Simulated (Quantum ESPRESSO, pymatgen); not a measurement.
# Which functional gets the lattice constants of WC right?

WC, hexagonal, space group P6̄m2 (No. 187); a = 2.906 Å and c = 2.838 Å, as measured (doi:10.1063/1.3481667). The cell and the atoms were relaxed at zero pressure with three functionals in Quantum ESPRESSO.

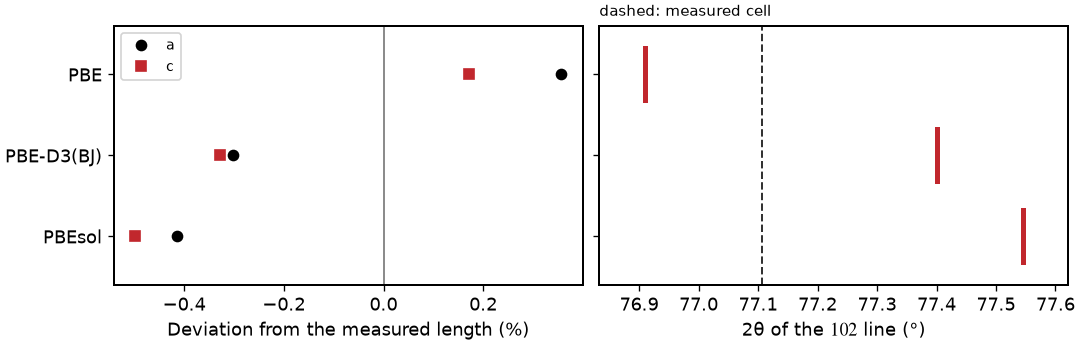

The volume deviates by −1.3 % with PBEsol, the smallest cell, to +0.9 % with PBE, the largest. The dispersion correction in PBE-D3(BJ) makes the cell's volume 1.8 % smaller than with PBE alone. In a powder pattern that matters: with Cu Kα₁ radiation (1.5406 Å) the (102) line stands at 77.11° for the measured cell and between 76.91° and 77.55° for the computed ones. The computed cells leave out thermal expansion and zero-point motion, which usually make a real cell slightly larger; it was measured at 300 K.

| functional | a (Å) | c (Å) | volume (%) |
| --- | --- | --- | --- |
| measured | 2.906 | 2.838 |  |
| PBEsol | 2.894 | 2.824 | −1.3 |
| PBE-D3(BJ) | 2.897 | 2.828 | −0.9 |
| PBE | 2.916 | 2.843 | +0.9 |

Wall times of the underlying runs (WC), on shared hosts:

| program | run | level | atoms | k-mesh | cutoff | hardware | wall time |
| --- | --- | --- | --- | --- | --- | --- | --- |
| pymatgen | X-ray powder pattern | – | – | – | – | 4 threads of Arm Neoverse V1 | 1.9 s |
| Quantum ESPRESSO's pw.x | cell relaxation | PBE | 2 | 13×13×12 | 544.2 eV | 4 MPI ranks of Arm Neoverse V1 | 24 s |
| Quantum ESPRESSO's pw.x | cell relaxation | PBE-D3(BJ) | 2 | 13×13×12 | 544.2 eV | 4 MPI ranks of Arm Neoverse V1 | 23 s |
| Quantum ESPRESSO's pw.x | cell relaxation | PBEsol | 2 | 13×13×12 | 544.2 eV | 4 MPI ranks of Arm Neoverse V1 | 22 s |

[This study's Quantum ESPRESSO runs used version 7.5.]
